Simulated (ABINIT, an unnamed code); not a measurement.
# Converging GW for YVO4 (I4_1/amd) in ABINIT

What does each rung of G0W0 on YVO4 (I4_1/amd) cost, and what does it buy?

Main program and level: ABINIT 10.8.3; LDA and many-body steps on it, plane waves.

## Step 1: Set-up

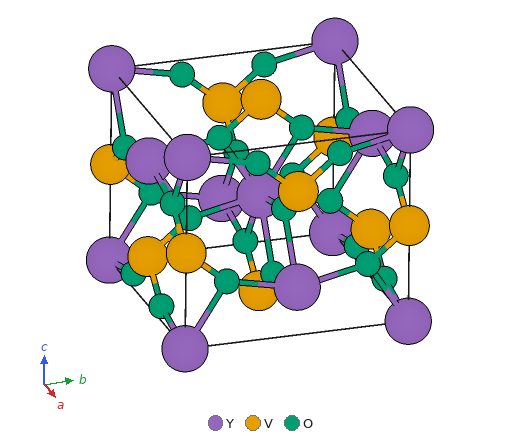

The cell as given, slightly off an axis (yttrium purple, vanadium orange, oxygen teal). This picture shows the conventional cell, with its axes. Some periodic images of atoms are drawn too.

The cell and positions come from the Crystallography Open Database and are kept as given unless a step says otherwise.

## Step 2: Empty states on the mesh, 4×4×4 mesh, 283 bands

This step: ABINIT 10.8.3; DFT, LDA, plane waves, norm-conserving pseudopotentials.

The sums over transitions need many empty states on a uniform mesh; this step solves for them.

File run.abi:

```
acell 3*1.0 Angstrom
rprim 
  -3.559150000000 3.559150000000 3.144650000000
  3.559150000000 -3.559150000000 3.144650000000
  3.559150000000 3.559150000000 -3.144650000000
ntypat 3
znucl 39 23 8
natom 12
typat 1 1 2 2 3 3 3 3 3 3 3 3
xred 
  0.750000000000 0.250000000000 0.500000000000
  0.000000000000 0.000000000000 0.000000000000
  0.500000000000 0.500000000000 0.000000000000
  0.250000000000 0.750000000000 0.500000000000
  0.510000000000 0.325800000000 0.184200000000
  0.075800000000 0.391600000000 0.315800000000
  0.141600000000 0.325800000000 0.815800000000
  0.075800000000 0.760000000000 0.684200000000
  0.240000000000 0.924200000000 0.315800000000
  0.674200000000 0.490000000000 0.815800000000
  0.608400000000 0.924200000000 0.684200000000
  0.674200000000 0.858400000000 0.184200000000
pp_dirpath "pseudos"
pseudos "Y.upf, V.upf, O.upf"
ecut 38
ngkpt 4 4 4
nshiftk 1
shiftk 0 0 0
kptopt 1
chksymbreak 0
iscf -2
irdden 1
istwfk *1
nband 283
nbdbuf 24
tolwfr 1e-09
nstep 60
prtvol 0
indata_prefix "in"
outdata_prefix "out"
tmpdata_prefix "tmp"
```

Run with:

```sh
> OMP_NUM_THREADS=1 mpirun -n 8 abinit run.abi > log
```

Numbers of over 12 decimals in the logs are rounded to 6 here.

The log of the run:

```text
.Version 10.8.3 of ABINIT. v10.8.2 released Aug 2026.

 Symmetries : space group I4_1/a m d (#141); Bravais tI (body-center tetrag.)
[... echo of the input left out ...]
== DATASET  1 ==================================================================
-   mpi_nproc: 8, omp_nthreads: 1 (-1 if OMP is not activated)
-    --> not optimal distribution: autoparal keyword recommended in input file <--

--- !DatasetInfo
iteration_state: {dtset: 1, }
dimensions: {natom: 12, nkpt: 13, mband: 283, nsppol: 1, nspinor: 1, nspden: 1, mpw: 12062, }
[...]
2.46573    2.46864    2.46864    2.48853    2.50728    2.50860    2.51265    2.52450
   2.52450    2.53006    2.53006    2.53930    2.56055    2.56669    2.56679    2.58631
   2.58702    2.61065    2.61717
 prteigrs : prtvol=0 or 1, do not print more k-points.

== END DATASET(S) ==============================================================
================================================================================

 -outvars: echo values of variables after computation  --------
            nband         283
             nkpt          13
          spgroup         141
 [... the other variables as echoed above ...]

 Calculation completed.
```

Elapsed: 6 min, on 8 MPI ranks of Arm Neoverse V2, shared host; peak memory 1.4 GiB; 48 min of CPU time.

This step gave:

```
gap                                                           : 2.875 eV
k of the valence top                                          : 0, 0, 0
k of the conduction bottom                                    : 0, 0, 0
least direct gap                                              : 2.875 eV
k points computed                                             : 13
lowest point of the top converged band, above the valence top : 62.4817 eV
```

On this mesh the gap is 2.875 eV.

The density comes from a self-consistent run that is not shown.

## Step 3: Screening, 4×4×4 mesh, 74 bands, screening to 51.7 eV

The RPA dielectric matrix is built and inverted for each q.

This step: RPA screening on LDA, plane waves, norm-conserving pseudopotentials.

Changes to run.abi since step 2:

```diff
@@ -30,10 +30,11 @@
 chksymbreak 0
-iscf -2
-irdden 1
 istwfk *1
-nband 283
-nbdbuf 24
-tolwfr 1e-09
-nstep 60
-prtvol 0
+occopt 1
+irdwfk 1
+optdriver 3
+nband 74
+ecuteps 1.9
+inclvkb 2
+awtr 1
+symchi 1
 indata_prefix "in"
```

The log of the run:

```text
.Version 10.8.3 of ABINIT. v10.8.2 released Aug 2026.

 Symmetries : space group I4_1/a m d (#141); Bravais tI (body-center tetrag.)
[... echo of the input left out ...]
== DATASET  1 ==================================================================
-   mpi_nproc: 8, omp_nthreads: 1 (-1 if OMP is not activated)

--- !DatasetInfo
iteration_state: {dtset: 1, }
dimensions: {natom: 12, nkpt: 13, mband: 74, nsppol: 1, nspinor: 1, nspden: 1, mpw: 12062, }
cutoff_energies: {ecut:  38.0, pawecutdg:  -1.0, }
electrons: {nelect:   9.60000000E+01, charge:   0.00000000E+00, occopt:   1.00000000E+00, tsmear:   1.00000000E-02, }

 SCREENING: Calculation of the susceptibility and dielectric matrices

 Based on a program developped by R.W. Godby, V. Olevano, G. Onida, and L. Reining.
 Incorporated in ABINIT by V. Olevano, G.-M. Rignanese, and M. Torrent.
.Using double precision arithmetic ; gwpc =  8

[... cell and pseudopotentials left out ...]
--------------------------------------------------------------------------------

 ==== K-mesh for the wavefunctions ====
 Number of points in the irreducible wedge :    13
[... list of points left out ...]
 Together with 16 symmetry operations and time-reversal symmetry
 yields    64 points in the full Brillouin Zone.

 ==== Q-mesh for the screening function ====
 Number of points in the irreducible wedge :    13
[... list of points left out ...]
 Together with 16 symmetry operations and time-reversal symmetry
 yields    64 points in the full Brillouin Zone.

 setmesh: FFT mesh size selected  =    36x   36x   36
          total number of points  =        46656

 vcoul_init : cutoff-mode = AUXILIARY_FUNCTION
 q-points for optical limit:   1
     1)      0.000010    0.000020    0.000030

- screening: taking advantage of time-reversal symmetry
- Maximum band index for partially occupied states nbvw = 48
- Remaining bands to be divided among processors   nbcw = 26
- Number of bands treated by each node ~3

 Number of electrons calculated from density =   96.0000; Expected =   96.0000
 average of density, n =  0.089279
 r_s =    1.3880
 omega_plasma =   28.8224 [eV]

 calculating chi0 at frequencies [eV] :
  1    0.000000E+00    0.000000E+00
  2    0.000000E+00    2.882242E+01

--------------------------------------------------------------------------------
  q-point number  1        q = ( 0.000000, 0.000000, 0.000000) [r.l.u.]
--------------------------------------------------------------------------------
[... chi0 elements left out ...]
 For q-point:  0.000010 0.000020 0.000030
  dielectric constant =   3.7139
  dielectric constant without local fields =   4.5093

  Average fulfillment of the sum rule on Im[epsilon] for q-point    1 :     20.05  [%]
[... wings left out ...]
  q-point number  2        q = ( 0.250000, 0.000000, 0.000000) [r.l.u.]
--------------------------------------------------------------------------------
[... chi0 elements left out ...]
  Average fulfillment of the sum rule on Im[epsilon] for q-point    2 :     30.11  [%]

 [... 11 further q-points ...]
```

Elapsed: 98 s, on 8 MPI ranks; peak memory 6.3 GiB; 13 min of CPU time.

Numbers from this step:

```
ε∞ with local fields, on this mesh, along the program's q direction : 3.714
the same without local fields                                       : 4.509
plasma frequency                                                    : 28.82 eV
plane waves in the screening matrix                                 : 139
```

Local fields lower ε∞ by 18 %.

## Step 4: 74 bands, 51.7 eV

The self-energy is evaluated for the states that the input lists, and the levels follow from it, in one-shot runs by the linearised quasiparticle equation.

This step: G0W0 on LDA, plane waves, norm-conserving pseudopotentials.

Changes to run.abi since step 3:

```diff
@@ -33,8 +33,15 @@
 irdwfk 1
-optdriver 3
+optdriver 4
 nband 74
+gwcalctyp 0
+ecutsigx 38
+symsigma 1
+nkptgw 1
+kptgw 
+  0.0000000000 0.0000000000 0.0000000000
+bdgw 
+  46 50
 ecuteps 1.9
-inclvkb 2
-awtr 1
-symchi 1
+irdscr 1
+ppmodel 1
 indata_prefix "in"
```

The log of the run:

```text
.Version 10.8.3 of ABINIT. v10.8.2 released Aug 2026.

 Symmetries : space group I4_1/a m d (#141); Bravais tI (body-center tetrag.)
[... echo of the input left out ...]
== DATASET  1 ==================================================================
-   mpi_nproc: 8, omp_nthreads: 1 (-1 if OMP is not activated)

--- !DatasetInfo
iteration_state: {dtset: 1, }
dimensions: {natom: 12, nkpt: 13, mband: 74, nsppol: 1, nspinor: 1, nspden: 1, mpw: 12062, }
cutoff_energies: {ecut:  38.0, pawecutdg:  -1.0, }
electrons: {nelect:   9.60000000E+01, charge:   0.00000000E+00, occopt:   1.00000000E+00, tsmear:   1.00000000E-02, }

 SIGMA: Calculation of the GW corrections

 Based on a program developped by R.W. Godby, V. Olevano, G. Onida, and L. Reining.
 Incorporated in ABINIT by V. Olevano, G.-M. Rignanese, and M. Torrent.
.Using double precision arithmetic ; gwpc =  8

[... cell and pseudopotentials left out ...]
--------------------------------------------------------------------------------

 ==== K-mesh for the wavefunctions ====
 Number of points in the irreducible wedge :    13
[... list of points left out ...]
 Together with 16 symmetry operations and time-reversal symmetry
 yields    64 points in the full Brillouin Zone.

 ==== Q-mesh for screening function ====
 Number of points in the irreducible wedge :    13
[... list of points left out ...]
 Together with 16 symmetry operations and time-reversal symmetry
 yields    64 points in the full Brillouin Zone.

 vcoul_init : cutoff-mode = AUXILIARY_FUNCTION
 q-points for optical limit:   1
     1)      0.000010    0.000020    0.000030
 setmesh: FFT mesh size selected  =    60x   60x   60
          total number of points  =       216000

 Number of electrons calculated from density =   96.0000; Expected =   96.0000
 average of density, n =  0.089279
 r_s =    1.3880
 omega_plasma =   28.8224 [eV]

 === KS Band Gaps ===
  >>>> For spin  1
   Minimum direct gap =   2.8750 [eV], located at k-point      :   0.0000  0.0000  0.0000
   Fundamental gap    =   2.8750 [eV], Top of valence bands at :   0.0000  0.0000  0.0000
                                       Bottom of conduction at :   0.0000  0.0000  0.0000
 SIGMA fundamental parameters:
 PLASMON POLE MODEL  1
 number of plane-waves for SigmaX                12033
 number of plane-waves for SigmaC and W            139
 number of plane-waves for wavefunctions         12033
 number of bands                                    74
 number of independent spin polarizations            1
 number of spinorial components                      1
 number of k-points in IBZ                          13
 number of q-points in IBZ                          13
 number of symmetry operations                      16
 number of k-points in BZ                           64
 number of q-points in BZ                           64
 number of frequencies for dSigma/dE                 9
 frequency step for dSigma/dE [eV]                0.25
 number of omega for Sigma on real axis              0
 max omega for Sigma on real axis  [eV]           0.00
 zcut for avoiding poles [eV]                     0.10

 EPSILON^-1 parameters (SCR file):
 dimension of the eps^-1 matrix on file            139
 dimension of the eps^-1 matrix used               139
 number of plane-waves for wavefunctions         12033
 number of bands                                    74
 number of q-points in IBZ                          13
 number of frequencies                               2
 number of real frequencies                          1
 number of imag frequencies                          1

 matrix elements of self-energy operator (all in [eV])

 Perturbative Calculation

--- !SelfEnergy_ee
iteration_state: {dtset: 1, }
kpoint     : [   0.000,    0.000,    0.000, ]
spin       : 1
KS_gap     :    2.875
QP_gap     :    5.807
Delta_QP_KS:    2.932
data: !SigmaeeData |
     Band     E0 <VxcDFT>   SigX SigC(E0)      Z dSigC/dE  Sig(E)    E-E0       E
       46   2.703 -19.235 -24.331   4.784   0.760  -0.316 -19.472  -0.236   2.467
       47   2.703 -19.235 -24.331   4.784   0.760  -0.316 -19.472  -0.236   2.467
       48   3.108 -19.463 -24.612   4.767   0.757  -0.321 -19.753  -0.289   2.818
       49   5.983 -20.102 -13.084  -3.626   0.779  -0.283 -17.460   2.643   8.626
       50   6.715 -22.451 -14.739  -3.980   0.760  -0.315 -19.613   2.839   9.553

== END DATASET(S) ==============================================================
================================================================================

 -outvars: echo values of variables after computation  --------
           etotal      0.0000000000E+00
            nband          74
             nkpt          13
          spgroup         141
 [... the other variables as echoed above ...]

 Calculation completed.
```

Wall time 6 s (8 MPI ranks); peak memory 3.5 GiB; 47 s of CPU time.

This step gave:

- G0W0 gap on the points computed: 5.808 eV
- starting gap on the mesh: 2.875 eV
- k of the valence top: 0, 0, 0
- k of the conduction bottom: 0, 0, 0
- Z at the valence top: 0.757
- Z at the conduction bottom: 0.779
- least direct G0W0 gap on the computed points: 5.808 eV

The gap on the mesh goes from 2.87 eV to 5.81 eV, a correction of +2.93 eV.

## Step 5: Screening, 4×4×4 mesh, 134 bands, screening to 98 eV

This step: RPA screening on LDA, plane waves, norm-conserving pseudopotentials.

Changes to run.abi since step 4:

```diff
@@ -33,15 +33,8 @@
 irdwfk 1
-optdriver 4
-nband 74
-gwcalctyp 0
-ecutsigx 38
-symsigma 1
-nkptgw 1
-kptgw 
-  0.0000000000 0.0000000000 0.0000000000
-bdgw 
-  46 50
-ecuteps 1.9
-irdscr 1
-ppmodel 1
+optdriver 3
+nband 134
+ecuteps 3.6
+inclvkb 2
+awtr 1
+symchi 1
 indata_prefix "in"
```

The log of the run:

```text
.Version 10.8.3 of ABINIT. v10.8.2 released Aug 2026.

 Symmetries : space group I4_1/a m d (#141); Bravais tI (body-center tetrag.)
[... echo of the input left out ...]
== DATASET  1 ==================================================================
-   mpi_nproc: 8, omp_nthreads: 1 (-1 if OMP is not activated)

--- !DatasetInfo
iteration_state: {dtset: 1, }
dimensions: {natom: 12, nkpt: 13, mband: 134, nsppol: 1, nspinor: 1, nspden: 1, mpw: 12062, }
cutoff_energies: {ecut:  38.0, pawecutdg:  -1.0, }
electrons: {nelect:   9.60000000E+01, charge:   0.00000000E+00, occopt:   1.00000000E+00, tsmear:   1.00000000E-02, }

 SCREENING: Calculation of the susceptibility and dielectric matrices

 Based on a program developped by R.W. Godby, V. Olevano, G. Onida, and L. Reining.
 Incorporated in ABINIT by V. Olevano, G.-M. Rignanese, and M. Torrent.
.Using double precision arithmetic ; gwpc =  8

[... cell and pseudopotentials left out ...]
--------------------------------------------------------------------------------

 ==== K-mesh for the wavefunctions ====
 Number of points in the irreducible wedge :    13
[... list of points left out ...]
 Together with 16 symmetry operations and time-reversal symmetry
 yields    64 points in the full Brillouin Zone.

 ==== Q-mesh for the screening function ====
 Number of points in the irreducible wedge :    13
[... list of points left out ...]
 Together with 16 symmetry operations and time-reversal symmetry
 yields    64 points in the full Brillouin Zone.

 setmesh: FFT mesh size selected  =    36x   36x   36
          total number of points  =        46656

 vcoul_init : cutoff-mode = AUXILIARY_FUNCTION
 q-points for optical limit:   1
     1)      0.000010    0.000020    0.000030

- screening: taking advantage of time-reversal symmetry
- Maximum band index for partially occupied states nbvw = 48
- Remaining bands to be divided among processors   nbcw = 86
- Number of bands treated by each node ~10

 Number of electrons calculated from density =   96.0000; Expected =   96.0000
 average of density, n =  0.089279
 r_s =    1.3880
 omega_plasma =   28.8224 [eV]

 calculating chi0 at frequencies [eV] :
  1    0.000000E+00    0.000000E+00
  2    0.000000E+00    2.882242E+01

--------------------------------------------------------------------------------
  q-point number  1        q = ( 0.000000, 0.000000, 0.000000) [r.l.u.]
--------------------------------------------------------------------------------
[... chi0 elements left out ...]
 For q-point:  0.000010 0.000020 0.000030
  dielectric constant =   4.0304
  dielectric constant without local fields =   4.9138

  Average fulfillment of the sum rule on Im[epsilon] for q-point    1 :     40.12  [%]
[... wings left out ...]
  q-point number  2        q = ( 0.250000, 0.000000, 0.000000) [r.l.u.]
--------------------------------------------------------------------------------
[... chi0 elements left out ...]
  Average fulfillment of the sum rule on Im[epsilon] for q-point    2 :     51.24  [%]

 [... 11 further q-points ...]
```

Run time: 5.1 min. Hardware: 8 MPI ranks; peak memory 7.1 GiB; 41 min of CPU time.

Numbers from this step:

```
ε∞ with local fields, on this mesh, along the program's q direction : 4.030
the same without local fields                                       : 4.914
plasma frequency                                                    : 28.82 eV
plane waves in the screening matrix                                 : 349
```

[end of part 1 of 2]

[Paths, hosts, dates, memory and timing lines, banners, echoed tables and standing remarks are left out of the program output.]

[Logs are printed without paths, hosts, clocks, repeated set-up lines and the standing remarks that a program may print on its own settings, such as how far it seeks lower states.]

[Runs of the session that timed out or met a known fault of the program may be left out.]

[Hosts, paths, dates, database ids (printed as entryN), source tags and the programs' standing remarks are cut or masked in the printed files.]

[G0W0 gaps are taken among the corrected bands and points alone; a level outside them can change the order at an edge.]

[Where the unnamed code stands beside ABINIT at settings called matched, ABINIT's density can come from a denser mesh and the files from another edition; pairs whose starting gaps differed by over 0.03 eV were left out, so agreement reads better than it is.]
